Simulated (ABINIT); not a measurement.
# Elastic calculation of P (part 1 of 2)

The run: elastic calculation of P (2 atoms in the cell). Method and program: Kohn-Sham DFT of a periodic cell, LDA, PseudoDojo NC SR LDA v0.4.1 standard, no spin polarisation (ABINIT 10.8.3).

The structure derives from a Materials Project entry.

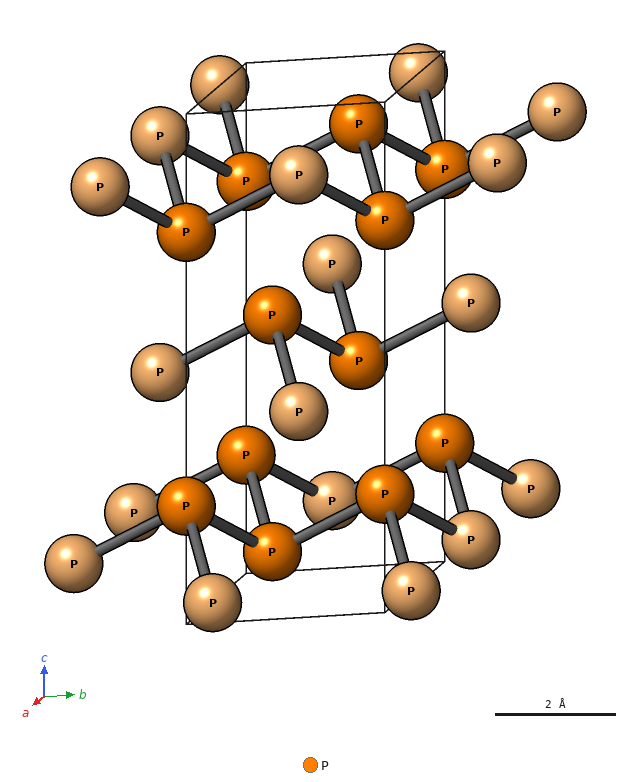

The input geometry (ball-and-stick view of the cell 3 times as large as that of the calculation, set on its symmetry axes, seen slightly off an axis; neighbours outside the cell are drawn fainter). An atom can appear more than once, as a periodic image. Near neighbours in the periodic cell (some may lie outside the picture): P has 3 P at 2.29 Å.

Input file
```
ndtset 2

pp_dirpath "./"
pseudos "P.upf"

acell 3*1.0 Angstrom
rprim
     1.7114276500     0.9880932100     2.9617657800
    -1.7114276500     0.9880932100     2.9617657800
     0.0000000000    -1.9761864200     2.9617657800
ntypat 1
znucl 15
natom 2
typat 1 1
chkprim 0
chksymtnons 0
tolsym 1.0e-6
xred
   0.7681856200   0.7681856200   0.7681856200
   0.2318143800   0.2318143800   0.2318143800

ecut 653.073270 eV
ecutsm 0.5

ngkpt 8 8 8
nshiftk 1
shiftk 0.0 0.0 0.0

ixc 7

nband 13
occopt 3
tsmear 0.05 eV

nstep 80

prteig 0
prtebands 0
prtwf 0
prtden 0
prtpot 0

kptopt1 1
tolvrs1 1.0e-15
prtwf1 1
tolwfr1 1.0e-14
nbdbuf1 4
nline1 6

rfphon2 1
rfstrs2 3
rfatpol2 1 2
rfdir2 1 1 1
getwfk2 1
kptopt2 2
nqpt2 1
qpt2 0.0 0.0 0.0
tolvrs2 1.0e-8
```

File mrgddb.in
```
merged_DDB
P
2
runo_DS1_DDB
runo_DS2_DDB
```

File anaddb.abi
```
ddb_filepath "merged_DDB"
output_file "anaddb.abo"
outdata_prefix "ana"
asr 1
chneut 0
dipdip 0
dieflag 0
enunit 0
elaflag 5
instrflag 1
eivec 1
nph1l 1
qph1l 0.0 0.0 0.0 1.0
```

Run as:
```bash
abinit run.abi > log 2>&1
mrgddb < mrgddb.in > mrgddb.log 2>&1
anaddb anaddb.abi > anaddb.log 2>&1
```

Log
```
.Version 10.8.3 of ABINIT
 DATASET    1 : space group R-3 m (#166); Bravais hR (rhombohedral)
================================================================================
 Values of the parameters that define the memory need for DATASET  1.
     intxc =       0    ionmov =       0      iscf =       7    lmnmax =       6
     lnmax =       6     mgfft =      30  mpssoang =       3    mqgrid =    3001
     natom =       2  nloc_mem =       1    nspden =       1   nspinor =       1
    nsppol =       1      nsym =      12    n1xccc =    2501    ntypat =       1
    occopt =       3   xclevel =       1
       mpw =        1152          nfft =       27000          nkpt =          65
================================================================================
================================================================================

 DATASET    2 : space group R-3 m (#166); Bravais hR (rhombohedral)
================================================================================
 Values of the parameters that define the memory need for DATASET  2 (RF).
     intxc =       0      iscf =       7    lmnmax =       6     lnmax =       6
     mgfft =      30  mpssoang =       3    mqgrid =    3001     natom =       2
  nloc_mem =       1    nspden =       1   nspinor =       1    nsppol =       1
      nsym =      12    n1xccc =    2501    ntypat =       1    occopt =       3
   xclevel =       1
      nfft =       27000          nkpt =         260
================================================================================
================================================================================

--------------------------------------------------------------------------------
------------- Echo of variables that govern the present computation ------------
--------------------------------------------------------------------------------
 -outvars: echo values of preprocessed input variables --------
            acell      1.8897261259E+00  1.8897261259E+00  1.8897261259E+00 Bohr
              amu      3.09737620E+01
          chkprim           0
      chksymtnons           0
             ecut      2.40000000E+01 Hartree
           ecutsm      5.00000000E-01 Hartree
           getwfk1          0
           getwfk2          1
                       outvar_i_n : Printing only first  50 k-points.
              ixc           7
           jdtset        1    2
                       outvar_i_n : Printing only first  50 k-points.
           kptopt1          1
           kptopt2          2
         kptrlatt        8    0    0      0    8    0      0    0    8
          kptrlen      5.17460725E+01
            natom           2
            nband1         13
            nband2         13
           nbdbuf1          4
           nbdbuf2          2
           ndtset           2
            ngfft          30      30      30
             nkpt1         65
             nkpt2        260
            nline1          6
            nline2          4
             nqpt1          0
             nqpt2          1
            nstep          80
             nsym          12
           ntypat           1
                       prtocc : prtvol=0, do not print more k-points.
                       prtocc : prtvol=0, do not print more k-points.
           occopt           3
        optdriver1          0
        optdriver2          1
           prtden           0
        prtebands           0
           prteig           0
            prtwf1          1
            prtwf2          0
           rfphon1          0
           rfphon2          1
           rfstrs1          0
           rfstrs2          3
            rprim      1.7114276500E+00  9.8809321000E-01  2.9617657800E+00
                      -1.7114276500E+00  9.8809321000E-01  2.9617657800E+00
                       0.0000000000E+00 -1.9761864200E+00  2.9617657800E+00
          spgroup         166
           tolsym      1.00000000E-06
           tolvrs1     1.00000000E-15
           tolvrs2     1.00000000E-08
           tolwfr1     1.00000000E-14
           tolwfr2     0.00000000E+00
           tsmear      1.83746611E-03 Hartree
            typat      1  1
                       outvars : Printing only first  50 k-points.
           xangst     -1.0242123040E-16 -9.2488220198E-17  6.8255576460E+00
                      -2.6328527028E-17 -5.5113208804E-18  2.0597396940E+00
            xcart     -1.9354807493E-16 -1.7477740605E-16  1.2898434608E+01
                      -4.9753705382E-17 -1.0414887056E-17  3.8923439123E+00
             xred      7.6818562000E-01  7.6818562000E-01  7.6818562000E-01
                       2.3181438000E-01  2.3181438000E-01  2.3181438000E-01
            znucl       15.00000

================================================================================

 chkinp: Checking input parameters for consistency, jdtset=   1.

 chkinp: Checking input parameters for consistency, jdtset=   2.

================================================================================
== DATASET  1 ==================================================================

--- !DatasetInfo
iteration_state: {dtset: 1, }
dimensions: {natom: 2, nkpt: 65, mband: 13, nsppol: 1, nspinor: 1, nspden: 1, mpw: 1152, }
cutoff_energies: {ecut:  24.0, pawecutdg:  -1.0, }
electrons: {nelect:   1.00000000E+01, charge:   0.00000000E+00, occopt:   3.00000000E+00, tsmear:   1.83746611E-03, }
meta: {optdriver: 0, ionmov: 0, optcell: 0, iscf: 7, paral_kgb: 0, }
...

 Exchange-correlation functional for the present dataset will be:
  LDA: Perdew-Wang 92 LSD fit to Ceperley-Alder data - ixc=7
  J.P.Perdew and Y.Wang, PRB 45, 13244 (1992)

 Real(R)+Recip(G) space primitive vectors, cartesian coordinates (Bohr,Bohr^-1):
 R(1)=  3.2341295  1.8672256  5.5969262  G(1)=  0.1546011  0.0892590  0.0595565
 R(2)= -3.2341295  1.8672256  5.5969262  G(2)= -0.1546011  0.0892590  0.0595565
 R(3)=  0.0000000 -3.7344511  5.5969262  G(3)=  0.0000000 -0.1785180  0.0595565
 Unit cell volume ucvol=  2.0279396E+02 bohr^3
 Angles (23,13,12)=  5.74578993E+01  5.74578993E+01  5.74578995E+01 degrees

 getcut: wavevector=  0.0000  0.0000  0.0000  ngfft=  30  30  30
         ecut(hartree)=     24.000   => boxcut(ratio)=   2.02184

--- Pseudopotential description ------------------------------------------------
- pspini: atom type   1  psp file is ./P.upf
  15.00000   5.00000  180309                  znucl, zion, pspdat
12 -1012 2 -1 1298                            pspcod,pspxc,lmax,lloc,mmax
     nproj     2     2     2

   1.40632654E+02                                ecore*ucvol(ha*bohr**3)
--------------------------------------------------------------------------------

================================================================================

--- !BeginCycle
iteration_state: {dtset: 1, }
solver: {iscf: 7, nstep: 80, nline: 6, wfoptalg: 0, }
tolerances: {tolwfr: 1.00E-14, tolvrs: 1.00E-15, }
...

     iter   Etot(hartree)      deltaE(h)  residm     vres2
 ETOT  1  -13.905070453808    -1.391E+01 1.261E-02 1.208E+00
 ETOT  2  -13.912366371294    -7.296E-03 5.145E-07 1.164E-02
 ETOT  3  -13.912368382158    -2.011E-06 8.338E-08 2.099E-04
 ETOT  4  -13.912368410796    -2.864E-08 1.942E-09 5.469E-06
 ETOT  5  -13.912368411662    -8.652E-10 4.530E-11 1.204E-07
 ETOT  6  -13.912368411681    -1.990E-11 1.533E-12 2.233E-10
 ETOT  7  -13.912368411681     1.243E-14 9.011E-15 2.282E-12
 ETOT  8  -13.912368411681     1.954E-14 9.302E-15 3.500E-14
 ETOT  9  -13.912368411681    -8.349E-14 9.357E-15 3.193E-16

 At SCF step    9  max residual=  9.36E-15 < tolwfr=  1.00E-14 AND vres2   =  3.19E-16 < tolvrs=  1.00E-15 =>converged.

 Cartesian components of stress tensor (hartree/bohr^3)
  sigma(1 1)=  1.67460136E-05  sigma(3 2)=  0.00000000E+00
  sigma(2 2)=  1.67460444E-05  sigma(3 1)=  0.00000000E+00
  sigma(3 3)=  7.71958592E-06  sigma(2 1)=  0.00000000E+00

--- !ResultsGS
iteration_state: {dtset: 1, }
comment   : Summary of ground state results
lattice_vectors:
- [  3.2341295,   1.8672256,   5.5969262, ]
- [ -3.2341295,   1.8672256,   5.5969262, ]
- [  0.0000000,  -3.7344511,   5.5969262, ]
lattice_lengths: [   6.72843,    6.72843,    6.72843, ]
lattice_angles: [ 57.458,  57.458,  57.458, ] # degrees, (23, 13, 12)
lattice_volume:   2.0279396E+02
convergence: {deltae: -8.349E-14, res2:  3.193E-16, residm:  9.357E-15, diffor: null, }
etotal    :  -1.39123684E+01
entropy   :   0.00000000E+00
fermie    :   3.33506806E-01
cartesian_stress_tensor: # hartree/bohr^3
- [  1.67460136E-05,   0.00000000E+00,   0.00000000E+00, ]
- [  0.00000000E+00,   1.67460444E-05,   0.00000000E+00, ]
- [  0.00000000E+00,   0.00000000E+00,   7.71958592E-06, ]
pressure_GPa:  -4.0416E-01
xred      :
- [  7.6819E-01,   7.6819E-01,   7.6819E-01,  P]
- [  2.3181E-01,   2.3181E-01,   2.3181E-01,  P]
cartesian_forces: # hartree/bohr
- [ -2.41564233E-20,  -2.25350518E-19,  -1.34684300E-03, ]
- [  2.41564233E-20,   2.25350518E-19,   1.34684300E-03, ]
force_length_stats: {min:   1.34684300E-03, max:   1.34684300E-03, mean:   1.34684300E-03, }
...

 Integrated electronic density in atomic spheres:
 ------------------------------------------------
 Atom  Sphere_radius  Integrated_density
    1        2.00000          2.76551130
    2        2.00000          2.76551130
================================================================================

 ----iterations are completed or convergence reached----

 Mean square residual over all n,k,spin=   34.070E-16; max=  93.574E-16
 reduced coordinates (array xred) for    2 atoms
       0.768185620000      0.768185620000      0.768185620000
       0.231814380000      0.231814380000      0.231814380000
 rms dE/dt=  7.5382E-03; max dE/dt=  7.5382E-03; dE/dt below (all hartree)
    1       0.007538180819      0.007538180819      0.007538180819
    2      -0.007538180819     -0.007538180819     -0.007538180819

 cartesian coordinates (angstrom) at end:
    1     -0.00000000000000    -0.00000000000000     6.82555764601225
    2     -0.00000000000000    -0.00000000000000     2.05973969398775

 cartesian forces (hartree/bohr) at end:
    1     -0.00000000000000    -0.00000000000000    -0.00134684299657
    2      0.00000000000000     0.00000000000000     0.00134684299657
 frms,max,avg= 7.7760017E-04 1.3468430E-03   0.000E+00  0.000E+00  0.000E+00 h/b

 cartesian forces (eV/Angstrom) at end:
    1     -0.00000000000000    -0.00000000000000    -0.06925745149648
    2      0.00000000000000     0.00000000000000     0.06925745149648
 frms,max,avg= 3.9985808E-02 6.9257451E-02   0.000E+00  0.000E+00  0.000E+00 e/A
 length scales=  1.889726125908  1.889726125908  1.889726125908 bohr
              =  1.000000000000  1.000000000000  1.000000000000 angstroms
 Fermi (or HOMO) energy (hartree) =   0.33351   Average Vxc (hartree)=  -0.40956
 Eigenvalues (hartree) for nkpt=  65  k points:
 kpt#   1, nband= 13, wtk=  0.00195, kpt=  0.0000  0.0000  0.0000 (reduced coord)
  -0.28980    0.22403    0.22808    0.22808    0.23253    0.40183    0.44478    0.44478
   0.53266    0.53266    0.57500    0.57985    0.57985
      occupation numbers for kpt#   1
   2.00000    2.00000    2.00000    2.00000    2.00000    0.00000    0.00000    0.00000
   0.00000    0.00000    0.00000    0.00000    0.00000
 prteigrs : prtvol=0 or 1, do not print more k-points.

--- !EnergyTerms
iteration_state     : {dtset: 1, }
comment             : Components of total free energy in Hartree
kinetic             :  5.15509283219672E+00
hartree             :  5.18627419866984E-01
xc                  : -4.16187021627493E+00
Ewald energy        : -1.51077236919782E+01
psp_core            :  6.93475544058873E-01
local_psp           : -3.12200948476156E+00
non_local_psp       :  2.11225924350375E+00
internal            : -1.39121483533883E+01
'-kT*entropy'       : -2.20058293166559E-04
total_energy        : -1.39123684116815E+01
total_energy_eV     : -3.78574830446650E+02
band_energy         :  6.33313875566831E-01
...

 Cartesian components of stress tensor (hartree/bohr^3)
  sigma(1 1)=  1.67460136E-05  sigma(3 2)=  0.00000000E+00
  sigma(2 2)=  1.67460444E-05  sigma(3 1)=  0.00000000E+00
  sigma(3 3)=  7.71958592E-06  sigma(2 1)=  0.00000000E+00

-Cartesian components of stress tensor (GPa)         [Pressure= -4.0416E-01 GPa]
- sigma(1 1)=  4.92684731E-01  sigma(3 2)=  0.00000000E+00
- sigma(2 2)=  4.92685637E-01  sigma(3 1)=  0.00000000E+00
- sigma(3 3)=  2.27118059E-01  sigma(2 1)=  0.00000000E+00

================================================================================
== DATASET  2 ==================================================================

--- !DatasetInfo
iteration_state: {dtset: 2, }
dimensions: {natom: 2, nkpt: 260, mband: 13, nsppol: 1, nspinor: 1, nspden: 1, mpw: 1153, }
cutoff_energies: {ecut:  24.0, pawecutdg:  -1.0, }
electrons: {nelect:   1.00000000E+01, charge:   0.00000000E+00, occopt:   3.00000000E+00, tsmear:   1.83746611E-03, }
meta: {optdriver: 1, rfphon: 1, rfstrs: 3, }
...

 mkfilename : getwfk/=0, take file _WFK from output of DATASET   1.

 Exchange-correlation functional for the present dataset will be:
  LDA: Perdew-Wang 92 LSD fit to Ceperley-Alder data - ixc=7
  J.P.Perdew and Y.Wang, PRB 45, 13244 (1992)

 Real(R)+Recip(G) space primitive vectors, cartesian coordinates (Bohr,Bohr^-1):
 R(1)=  3.2341295  1.8672256  5.5969262  G(1)=  0.1546011  0.0892590  0.0595565
 R(2)= -3.2341295  1.8672256  5.5969262  G(2)= -0.1546011  0.0892590  0.0595565
 R(3)=  0.0000000 -3.7344511  5.5969262  G(3)=  0.0000000 -0.1785180  0.0595565
 Unit cell volume ucvol=  2.0279396E+02 bohr^3
 Angles (23,13,12)=  5.74578993E+01  5.74578993E+01  5.74578995E+01 degrees
 setup1 : take into account q-point for computing boxcut.

 getcut: wavevector=  0.0000  0.0000  0.0000  ngfft=  30  30  30
         ecut(hartree)=     24.000   => boxcut(ratio)=   2.02184
--------------------------------------------------------------------------------

 symkchk : k-point set has full space-group symmetry.

 ==>  initialize data related to q vector <==

 The list of irreducible perturbations for this q vector is:
    1)    idir= 1    ipert=   1
    2)    idir= 1    ipert=   5
    3)    idir= 2    ipert=   5
    4)    idir= 3    ipert=   5
    5)    idir= 1    ipert=   6
    6)    idir= 2    ipert=   6
    7)    idir= 3    ipert=   6
```
